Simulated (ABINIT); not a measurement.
# Quasiparticle gap of CsI (Pm-3m) in ABINIT, part 2 of 3

How does a plane-wave GW calculation on CsI (Pm-3m) run from the first input to the gap?

ABINIT 10.8.3; PBE and many-body steps on it, plane waves. Known limits of the many-body steps: not at the basis limit; screening head approximate.

So far. Step 2 (Ground state): The gap is direct, at Γ.

## 3. Bands along the symmetry lines

Level of this step: DFT, PBE with spin-orbit coupling, plane waves, norm-conserving pseudopotentials (ABINIT).

Levels along a band path, at the cheap level, show where the edges lie and whether the meshes to come will hold them.

Contents of run.abi:

```
acell 3*1.0 Angstrom
rprim 
  4.566700000000 0.000000000000 0.000000000000
  0.000000000000 4.566700000000 0.000000000000
  0.000000000000 0.000000000000 4.566700000000
ntypat 2
znucl 55 53
natom 2
typat 1 2
xred 
  0.000000000000 0.000000000000 0.000000000000
  0.500000000000 0.500000000000 0.500000000000
pp_dirpath "pseudos"
pseudos "Cs.upf, I.upf"
ecut 31
nspinor 2
iscf -2
irdden 1
kptopt 0
nkpt 26
kpt 
  0.00000000 0.00000000 0.00000000
  0.00000000 0.12500000 0.00000000
  0.00000000 0.25000000 0.00000000
  0.00000000 0.37500000 0.00000000
  0.00000000 0.50000000 0.00000000
  0.12500000 0.50000000 0.00000000
  0.25000000 0.50000000 0.00000000
  0.37500000 0.50000000 0.00000000
  0.50000000 0.50000000 0.00000000
  0.37500000 0.37500000 0.00000000
  0.25000000 0.25000000 0.00000000
  0.12500000 0.12500000 0.00000000
  0.00000000 0.00000000 0.00000000
  0.12500000 0.12500000 0.12500000
  0.25000000 0.25000000 0.25000000
  0.37500000 0.37500000 0.37500000
  0.50000000 0.50000000 0.50000000
  0.37500000 0.50000000 0.37500000
  0.25000000 0.50000000 0.25000000
  0.12500000 0.50000000 0.12500000
  0.00000000 0.50000000 0.00000000
  0.50000000 0.50000000 0.50000000
  0.50000000 0.50000000 0.37500000
  0.50000000 0.50000000 0.25000000
  0.50000000 0.50000000 0.12500000
  0.50000000 0.50000000 0.00000000
istwfk *1
nband 32
nbdbuf 6
tolwfr 1e-08
nstep 40
prtwf 0
prtvol 0
indata_prefix "in"
outdata_prefix "out"
tmpdata_prefix "tmp"
```

On the command line:

```console
> OMP_NUM_THREADS=1 mpirun -n 8 abinit run.abi > log
```

Numbers of over 12 decimals in the logs are rounded to 6 here.

Output:

```text
.Version 10.8.3 of ABINIT. v10.8.2 released Aug 2026.

 Symmetries : space group Pm -3 m (#221); Bravais cP (primitive cubic)
[... echo of the input left out ...]
== DATASET  1 ==================================================================
-   mpi_nproc: 8, omp_nthreads: 1 (-1 if OMP is not activated)

--- !DatasetInfo
iteration_state: {dtset: 1, }
dimensions: {natom: 2, nkpt: 26, mband: 32, nsppol: 1, nspinor: 2, nspden: 1, mpw: 5400, }
cutoff_energies: {ecut:  31.0, pawecutdg:  -1.0, }
electrons: {nelect:   1.60000000E+01, charge:   0.00000000E+00, occopt:   1.00000000E+00, tsmear:   1.00000000E-02, }

 Real(R)+Recip(G) space primitive vectors, cartesian coordinates (Bohr,Bohr^-1):
 R(1)=  8.6298123  0.0000000  0.0000000  G(1)=  0.1158774  0.0000000  0.0000000
 R(2)=  0.0000000  8.6298123  0.0000000  G(2)=  0.0000000  0.1158774  0.0000000
 R(3)=  0.0000000  0.0000000  8.6298123  G(3)=  0.0000000  0.0000000  0.1158774
 Unit cell volume ucvol=  6.4269371E+02 bohr^3
 Angles (23,13,12)=  9.00000000E+01  9.00000000E+01  9.00000000E+01 degrees

 getcut: wavevector=  0.0000  0.0000  0.0000  ngfft=  45  45  45
         ecut(hartree)=     31.000   => boxcut(ratio)=   2.03425

--- Pseudopotential description ------------------------------------------------
- Cs Generated using ONCVPSP code by D. R. Hamann
- 55.00000   9.00000  180418                  znucl, zion, pspdat
12 -101130 3 -1 2414                          pspcod,pspxc,lmax,lloc,mmax
     nproj     2     4     4     2
     spin-orbit psp
        nprojso     4     4     4
  pspatm : epsatm=   22.81320947
         --- l  ekb(1:nproj) -->
             0    0.755064    6.175688
             1    6.245935    0.791463    0.024011    0.000130
             2    3.752012    0.910315    0.004014    0.000066
             3   -9.261955   -2.551545
  spin-orbit 1   -0.603740    0.408837    0.110243   -0.002269
  spin-orbit 2    0.149627   -0.067521    0.022360   -0.001784
  spin-orbit 3    0.009363    0.004775   -0.000201   -0.000044
 pspatm: atomic psp has been read  and splines computed

- I Generated using ONCVPSP code by D. R. Hamann
- 53.00000   7.00000  180423                  znucl, zion, pspdat
12 -101130 2 -1 1210                          pspcod,pspxc,lmax,lloc,mmax
     nproj     2     4     4     0
     spin-orbit psp
        nprojso     4     4     0
  pspatm : epsatm=   19.15675463
         --- l  ekb(1:nproj) -->
             0    0.912828    5.952026
             1    3.997763    0.747877    0.008227    0.000022
             2    4.180861    0.714097    0.003511    0.000039
  spin-orbit 1   -0.419626    0.211238    0.050102   -0.000483
  spin-orbit 2    0.305294   -0.042129    0.013865   -0.001013
 pspatm: atomic psp has been read  and splines computed

--------------------------------------------------------------------------------

================================================================================
[...]
4.3518E-01  4.3518E-01
 Non-SCF case, kpt    3 (  0.00000  0.25000  0.00000), residuals and eigenvalues=
[...]
4.2303E-01  4.2309E-01
[...]
Non-SCF case, kpt   25 (  0.50000  0.50000  0.12500), residuals and eigenvalues=
[...]
4.0662E-01  4.0662E-01
 Non-SCF case, kpt   26 (  0.50000  0.50000  0.00000), residuals and eigenvalues=
[...]
2.3197E-01  2.3197E-01  2.7499E-01  2.7499E-01  2.7579E-01  2.7579E-01
  4.0190E-01  4.0190E-01  4.0273E-01  4.0273E-01  4.0571E-01  4.0571E-01
  4.0596E-01  4.0596E-01

--- !ResultsGS
iteration_state: {dtset: 1, }
comment   : Summary of ground state results
lattice_vectors:
- [  8.6298123,   0.0000000,   0.0000000, ]
- [  0.0000000,   8.6298123,   0.0000000, ]
- [  0.0000000,   0.0000000,   8.6298123, ]
lattice_lengths: [   8.62981,    8.62981,    8.62981, ]
lattice_angles: [ 90.000,  90.000,  90.000, ] # degrees, (23, 13, 12)
lattice_volume:   6.4269371E+02
convergence: {deltae:  0.000E+00, res2:  0.000E+00, residm:  9.995E-09, diffor:  0.000E+00, }
etotal    :  -3.64503516E+01
entropy   :   0.00000000E+00
fermie    :   5.97776209E-02
cartesian_stress_tensor: null
pressure_GPa: null
xred      :
- [  0.0000E+00,   0.0000E+00,   0.0000E+00, Cs]
- [  5.0000E-01,   5.0000E-01,   5.0000E-01,  I]
cartesian_forces: null
force_length_stats: {min: null, max: null, mean: null, }

 Integrated electronic density in atomic spheres:
 ------------------------------------------------
 Atom  Sphere_radius  Integrated_density
    1        2.00000          4.46341860
    2        2.00000          2.89677651
================================================================================

 ----iterations are completed or convergence reached----

 Mean square residual over all n,k,spin=   70.182E-10; max=  99.948E-10
 reduced coordinates (array xred) for    2 atoms
       0.000000000000      0.000000000000      0.000000000000
       0.500000000000      0.500000000000      0.500000000000

 cartesian coordinates (angstrom) at end:
    1      0.000000     0.000000     0.000000
    2      2.283350     2.283350     2.283350
 length scales=  1.889726125908  1.889726125908  1.889726125908 bohr
              =  1.000000000000  1.000000000000  1.000000000000 angstroms
 prteigrs : about to open file out_EIG
 Eigenvalues (hartree) for nkpt=  26  k points:
 kpt#   1, nband= 32, wtk=  1.00000, kpt=  0.0000  0.0000  0.0000 (reduced coord)
[...]
kpt#   2, nband= 32, wtk=  1.00000, kpt=  0.0000  0.1250  0.0000 (reduced coord)
[...]
kpt#   3, nband= 32, wtk=  1.00000, kpt=  0.0000  0.2500  0.0000 (reduced coord)
[...]
kpt#  25, nband= 32, wtk=  1.00000, kpt=  0.5000  0.5000  0.1250 (reduced coord)
[...]
kpt#  26, nband= 32, wtk=  1.00000, kpt=  0.5000  0.5000  0.0000 (reduced coord)
[...]
0.20698    0.20698    0.23197    0.23197    0.27499    0.27499    0.27579    0.27579
   0.40190    0.40190    0.40273    0.40273    0.40571    0.40571    0.40596    0.40596

== END DATASET(S) ==============================================================
================================================================================

 -outvars: echo values of variables after computation  --------
            nband          32
             nkpt          26
          spgroup         221
 [... the other variables as echoed above ...]

 Calculation completed.
```

Elapsed: 31 s, on 8 MPI ranks of AMD EPYC 9B45 (Zen 5), shared host; peak memory 0.75 GiB; 4.1 min of CPU time.

This step gave:

- gap: 3.638 eV
- k of the valence top: 0, 0, 0
- k of the conduction bottom: 0, 0, 0
- least direct gap: 3.638 eV

The gap is 3.638 eV, as in the run before at this level.

Electronic bands along the path, in eV, zero at the top of the highest filled band; v1 is the highest filled band, c1 the lowest empty one:

| point | v4 | v3 | v2 | v1 | c1 | c2 | c3 | c4 |
| --- | --- | --- | --- | --- | --- | --- | --- | --- |
| Γ | 0.00 | 0.00 | 0.00 | 0.00 | 3.64 | 3.64 | 3.94 | 3.94 |
| X | -0.71 | -0.71 | -0.18 | -0.18 | 4.97 | 4.97 | 6.24 | 6.24 |
| M | -0.90 | -0.90 | -0.12 | -0.12 | 4.01 | 4.01 | 4.69 | 4.69 |
| Γ | 0.00 | 0.00 | 0.00 | 0.00 | 3.64 | 3.64 | 3.94 | 3.94 |
| R | -1.32 | -1.32 | -1.32 | -1.32 | 6.63 | 6.63 | 7.07 | 7.07 |
| X | -0.71 | -0.71 | -0.18 | -0.18 | 4.97 | 4.97 | 6.24 | 6.24 |
| jump to R | -1.32 | -1.32 | -1.32 | -1.32 | 6.63 | 6.63 | 7.07 | 7.07 |
| M | -0.90 | -0.90 | -0.12 | -0.12 | 4.01 | 4.01 | 4.69 | 4.69 |

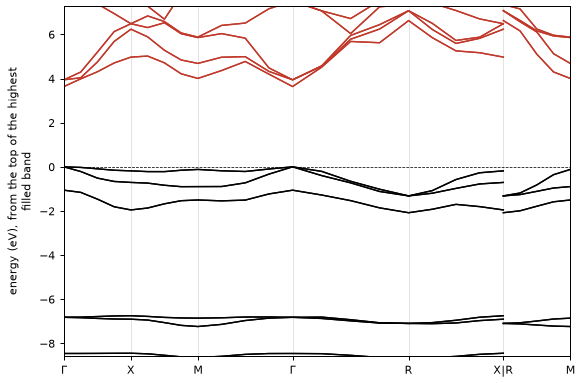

Electronic bands along the path; lines of filled and empty bands in two colours.

## 4. Empty states on the mesh, 4×4×4 mesh, 204 bands

The sums over transitions need many empty states on a uniform mesh; this step solves for them.

Contents of run.abi:

```
acell 3*1.0 Angstrom
rprim 
  4.566700000000 0.000000000000 0.000000000000
  0.000000000000 4.566700000000 0.000000000000
  0.000000000000 0.000000000000 4.566700000000
ntypat 2
znucl 55 53
natom 2
typat 1 2
xred 
  0.000000000000 0.000000000000 0.000000000000
  0.500000000000 0.500000000000 0.500000000000
pp_dirpath "pseudos"
pseudos "Cs.upf, I.upf"
ecut 31
nspinor 2
ngkpt 4 4 4
nshiftk 1
shiftk 0 0 0
kptopt 1
chksymbreak 0
iscf -2
irdden 1
istwfk *1
nband 204
nbdbuf 18
tolwfr 1e-09
nstep 60
prtvol 0
indata_prefix "in"
outdata_prefix "out"
tmpdata_prefix "tmp"
```

Output:

```text
.Version 10.8.3 of ABINIT. v10.8.2 released Aug 2026.

 Symmetries : space group Pm -3 m (#221); Bravais cP (primitive cubic)
[... echo of the input left out ...]
== DATASET  1 ==================================================================
-   mpi_nproc: 8, omp_nthreads: 1 (-1 if OMP is not activated)
-    --> not optimal distribution: autoparal keyword recommended in input file <--

--- !DatasetInfo
iteration_state: {dtset: 1, }
dimensions: {natom: 2, nkpt: 10, mband: 204, nsppol: 1, nspinor: 2, nspden: 1, mpw: 5400, }
cutoff_energies: {ecut:  31.0, pawecutdg:  -1.0, }
electrons: {nelect:   1.60000000E+01, charge:   0.00000000E+00, occopt:   1.00000000E+00, tsmear:   1.00000000E-02, }

 Real(R)+Recip(G) space primitive vectors, cartesian coordinates (Bohr,Bohr^-1):
 R(1)=  8.6298123  0.0000000  0.0000000  G(1)=  0.1158774  0.0000000  0.0000000
 R(2)=  0.0000000  8.6298123  0.0000000  G(2)=  0.0000000  0.1158774  0.0000000
 R(3)=  0.0000000  0.0000000  8.6298123  G(3)=  0.0000000  0.0000000  0.1158774
 Unit cell volume ucvol=  6.4269371E+02 bohr^3
 Angles (23,13,12)=  9.00000000E+01  9.00000000E+01  9.00000000E+01 degrees

 getcut: wavevector=  0.0000  0.0000  0.0000  ngfft=  45  45  45
         ecut(hartree)=     31.000   => boxcut(ratio)=   2.03425

--- Pseudopotential description ------------------------------------------------
- Cs Generated using ONCVPSP code by D. R. Hamann
- 55.00000   9.00000  180418                  znucl, zion, pspdat
12 -101130 3 -1 2414                          pspcod,pspxc,lmax,lloc,mmax
     nproj     2     4     4     2
     spin-orbit psp
        nprojso     4     4     4
  pspatm : epsatm=   22.81320947
         --- l  ekb(1:nproj) -->
             0    0.755064    6.175688
             1    6.245935    0.791463    0.024011    0.000130
             2    3.752012    0.910315    0.004014    0.000066
             3   -9.261955   -2.551545
  spin-orbit 1   -0.603740    0.408837    0.110243   -0.002269
  spin-orbit 2    0.149627   -0.067521    0.022360   -0.001784
  spin-orbit 3    0.009363    0.004775   -0.000201   -0.000044
 pspatm: atomic psp has been read  and splines computed

- I Generated using ONCVPSP code by D. R. Hamann
- 53.00000   7.00000  180423                  znucl, zion, pspdat
12 -101130 2 -1 1210                          pspcod,pspxc,lmax,lloc,mmax
     nproj     2     4     4     0
     spin-orbit psp
        nprojso     4     4     0
  pspatm : epsatm=   19.15675463
         --- l  ekb(1:nproj) -->
             0    0.912828    5.952026
             1    3.997763    0.747877    0.008227    0.000022
             2    4.180861    0.714097    0.003511    0.000039
  spin-orbit 1   -0.419626    0.211238    0.050102   -0.000483
  spin-orbit 2    0.305294   -0.042129    0.013865   -0.001013
 pspatm: atomic psp has been read  and splines computed

--------------------------------------------------------------------------------

================================================================================
 prteigrs : about to open file out_EIG
 Non-SCF case, kpt    1 (  0.00000  0.00000  0.00000), residuals and eigenvalues=
  4.61E-10  7.76E-10  1.66E-10  2.86E-10  2.24E-10  6.72E-10  3.10E-10  3.71E-10
  5.49E-10  8.24E-10  3.81E-10  8.12E-10  2.86E-10  3.95E-10  5.46E-10  9.62E-10
  2.18E-10  2.83E-10  1.77E-10  2.30E-10  3.74E-10  3.88E-10  1.23E-10  1.70E-10
[...]
4.42E-05  5.24E-05  3.69E-05  1.37E-04
 -6.9703E-01 -6.9703E-01 -3.4006E-01 -3.4006E-01 -2.5095E-01 -2.5095E-01
 -1.9076E-01 -1.9076E-01 -1.9076E-01 -1.9076E-01  2.0918E-02  2.0918E-02
  5.9778E-02  5.9778E-02  5.9778E-02  5.9778E-02  1.9348E-01  1.9348E-01
[...]
1.9934E+00  1.9936E+00  1.9981E+00  1.9998E+00  2.0053E+00  2.0053E+00
  2.0056E+00  2.0057E+00  2.0061E+00  2.0067E+00  2.0101E+00  2.0117E+00
 prteigrs : prtvol=0 or 1, do not print more k-points.

--- !ResultsGS
iteration_state: {dtset: 1, }
comment   : Summary of ground state results
lattice_vectors:
- [  8.6298123,   0.0000000,   0.0000000, ]
- [  0.0000000,   8.6298123,   0.0000000, ]
- [  0.0000000,   0.0000000,   8.6298123, ]
lattice_lengths: [   8.62981,    8.62981,    8.62981, ]
lattice_angles: [ 90.000,  90.000,  90.000, ] # degrees, (23, 13, 12)
lattice_volume:   6.4269371E+02
convergence: {deltae:  0.000E+00, res2:  0.000E+00, residm:  9.997E-10, diffor:  0.000E+00, }
etotal    :  -3.64503516E+01
entropy   :   0.00000000E+00
fermie    :   5.97776209E-02
cartesian_stress_tensor: null
pressure_GPa: null
xred      :
- [  0.0000E+00,   0.0000E+00,   0.0000E+00, Cs]
- [  5.0000E-01,   5.0000E-01,   5.0000E-01,  I]
cartesian_forces: null
force_length_stats: {min: null, max: null, mean: null, }

 Integrated electronic density in atomic spheres:
 ------------------------------------------------
 Atom  Sphere_radius  Integrated_density
    1        2.00000          4.46341860
    2        2.00000          2.89677651
================================================================================

 ----iterations are completed or convergence reached----

 Mean square residual over all n,k,spin=   51.297E-11; max=  99.966E-11
 reduced coordinates (array xred) for    2 atoms
       0.000000000000      0.000000000000      0.000000000000
       0.500000000000      0.500000000000      0.500000000000

 cartesian coordinates (angstrom) at end:
    1      0.000000     0.000000     0.000000
    2      2.283350     2.283350     2.283350
 length scales=  1.889726125908  1.889726125908  1.889726125908 bohr
              =  1.000000000000  1.000000000000  1.000000000000 angstroms
 prteigrs : about to open file out_EIG
 Eigenvalues (hartree) for nkpt=  10  k points:
 kpt#   1, nband=204, wtk=  0.01563, kpt=  0.0000  0.0000  0.0000 (reduced coord)
[...]
1.91913    1.91913    1.93364    1.93364    1.93364    1.93364    1.93630    1.93630
   1.99342    1.99355    1.99811    1.99983    2.00525    2.00532    2.00558    2.00572
   2.00605    2.00672    2.01012    2.01167
 prteigrs : prtvol=0 or 1, do not print more k-points.

== END DATASET(S) ==============================================================
================================================================================

 -outvars: echo values of variables after computation  --------
            nband         204
             nkpt          10
          spgroup         221
 [... the other variables as echoed above ...]

 Calculation completed.
```

Elapsed: 3.1 min, on 8 MPI ranks; peak memory 0.96 GiB; 25 min of CPU time.

Numbers from this step:

```yaml
gap: 3.638 eV
k_of_the_valence_top: 0, 0, 0
k_of_the_conduction_bottom: 0, 0, 0
least_direct_gap: 3.638 eV
k_points_computed: 10
lowest_point_of_the_top_converged_band_above_the_valence_top: 45.46 eV
```

On this mesh the gap is 3.638 eV.

## 5. Screening, 4×4×4 mesh, 186 bands, screening to 119.7 eV

The RPA dielectric matrix is built and inverted for each q.

This step: RPA screening on PBE with spin-orbit coupling, plane waves, norm-conserving pseudopotentials.

run.abi: that of step 4 with these lines changed.

```diff
@@ -21,10 +21,11 @@
 chksymbreak 0
-iscf -2
-irdden 1
 istwfk *1
-nband 204
-nbdbuf 18
-tolwfr 1e-09
-nstep 60
-prtvol 0
+occopt 1
+irdwfk 1
+optdriver 3
+nband 186
+ecuteps 4.4
+inclvkb 0
+awtr 1
+symchi 1
 indata_prefix "in"
```

Output:

```text
.Version 10.8.3 of ABINIT. v10.8.2 released Aug 2026.

 Symmetries : space group Pm -3 m (#221); Bravais cP (primitive cubic)
[... echo of the input left out ...]
== DATASET  1 ==================================================================
-   mpi_nproc: 8, omp_nthreads: 1 (-1 if OMP is not activated)

--- !DatasetInfo
iteration_state: {dtset: 1, }
dimensions: {natom: 2, nkpt: 10, mband: 186, nsppol: 1, nspinor: 2, nspden: 1, mpw: 5400, }
cutoff_energies: {ecut:  31.0, pawecutdg:  -1.0, }
electrons: {nelect:   1.60000000E+01, charge:   0.00000000E+00, occopt:   1.00000000E+00, tsmear:   1.00000000E-02, }

 SCREENING: Calculation of the susceptibility and dielectric matrices

 Based on a program developped by R.W. Godby, V. Olevano, G. Onida, and L. Reining.
 Incorporated in ABINIT by V. Olevano, G.-M. Rignanese, and M. Torrent.
.Using double precision arithmetic ; gwpc =  8

[... cell and pseudopotentials left out ...]
--------------------------------------------------------------------------------

 ==== K-mesh for the wavefunctions ====
 Number of points in the irreducible wedge :    10
[... list of points left out ...]
 Together with 48 symmetry operations and time-reversal symmetry
 yields    64 points in the full Brillouin Zone.

 ==== Q-mesh for the screening function ====
 Number of points in the irreducible wedge :    10
[... list of points left out ...]
 Together with 48 symmetry operations and time-reversal symmetry
 yields    64 points in the full Brillouin Zone.

 setmesh: FFT mesh size selected  =    30x   30x   30
          total number of points  =        27000

 vcoul_init : cutoff-mode = AUXILIARY_FUNCTION
 q-points for optical limit:   1
     1)      0.000010    0.000020    0.000030

- screening: taking advantage of time-reversal symmetry
- Maximum band index for partially occupied states nbvw = 16
- Remaining bands to be divided among processors   nbcw = 170
- Number of bands treated by each node ~21

 Number of electrons calculated from density =   16.0000; Expected =   16.0000
 average of density, n =  0.024895
 r_s =    2.1245
 omega_plasma =   15.2200 [eV]

 calculating chi0 at frequencies [eV] :
  1    0.000000E+00    0.000000E+00
  2    0.000000E+00    1.521996E+01

--------------------------------------------------------------------------------
  q-point number  1        q = ( 0.000000, 0.000000, 0.000000) [r.l.u.]
--------------------------------------------------------------------------------
[... chi0 elements left out ...]
 For q-point:  0.000010 0.000020 0.000030
  dielectric constant =   2.8177
  dielectric constant without local fields =   3.3600

  Average fulfillment of the sum rule on Im[epsilon] for q-point    1 :     84.79  [%]
[... wings left out ...]
  q-point number  2        q = ( 0.250000, 0.000000, 0.000000) [r.l.u.]
--------------------------------------------------------------------------------
[... chi0 elements left out ...]
  Average fulfillment of the sum rule on Im[epsilon] for q-point    2 :    101.60  [%]

 [... 8 further q-points ...]
```

Elapsed: 51 s, on 8 MPI ranks; peak memory 3.7 GiB; 6.8 min of CPU time.

This step gave:

```yaml
eps_infinity_with_local_fields_on_this_mesh_along_the_program_s_q_direction: 2.818
the_same_without_local_fields: 3.36
plasma_frequency: 15.22 eV
plane_waves_in_the_screening_matrix: 257
```

Local fields lower ε∞ by 16 %.

[end of part 2 of 3]

[Paths, hosts, dates, memory and timing lines, banners, echoed tables and standing remarks are left out of the program output.]

[Logs are printed without paths, hosts, clocks, repeated set-up lines and the standing remarks that a program may print on its own settings, such as how far it seeks lower states.]

[Runs of the session that timed out or met a known fault of the program may be left out.]

[Hosts, paths, dates, database ids (printed as entryN), source tags and the programs' standing remarks are cut or masked in the printed files.]

[G0W0 gaps are taken among the corrected bands and points alone; a level outside them can change the order at an edge.]

[Where the unnamed code stands beside ABINIT at settings called matched, ABINIT's density can come from a denser mesh and the files from another edition; pairs whose starting gaps differed by over 0.03 eV were left out, so agreement reads better than it is.]
